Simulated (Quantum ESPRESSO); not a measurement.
# CaCo₂P₂: moments and energy under compression and expansion

CaCo₂P₂, tetragonal, space group I4/mmm (No. 139); a = 3.846 Å and c = 9.520 Å. Two magnetic states were followed over a range of volumes, computed with PBE in Quantum ESPRESSO (a plane-wave cutoff of 544 eV and 10 × 10 × 10 k-points); the cell was scaled and nothing relaxed.

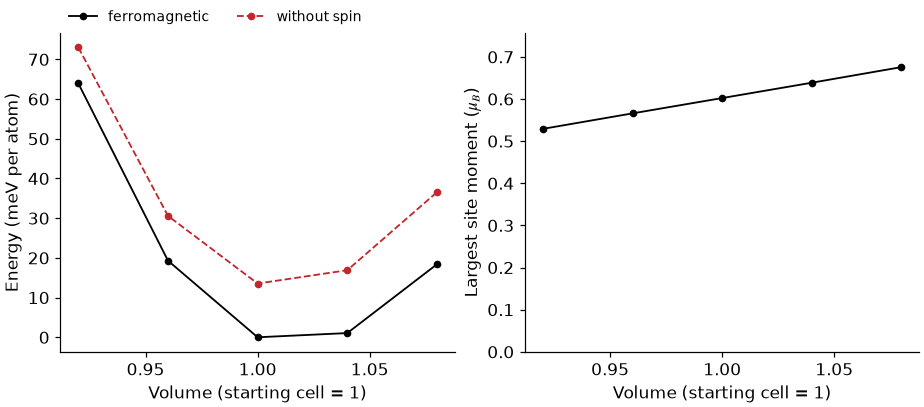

Of the states tried, the ferromagnetic one is lowest at every volume. In the ferromagnetic state the largest moment grows from 0.53 to 0.68 μB as the cell expands from 0.92 to 1.08. The real crystal has ferromagnetic layers that alternate in direction below about 113 K (arXiv:1310.2587); in the state computed here all layers are parallel. The cell is a computed one from the Materials Project, not a measured one.

Measured cost of this study's runs, whether or not they are used above (Quantum ESPRESSO's pw.x, SCF, CaCo2P2, 5 atoms, k-mesh 10×10×10, cutoff 544.2 eV), all on 4 MPI ranks of Intel Xeon at 2.50GHz (Skylake/Cascade Lake), shared host:

| level | runs | wall time |
| --- | --- | --- |
| PBE, spin-polarised | 10 | 7.6 to 15 min each |
| PBE | 5 | 4 to 5.5 min each |

[This study's Quantum ESPRESSO runs used version 7.5.]
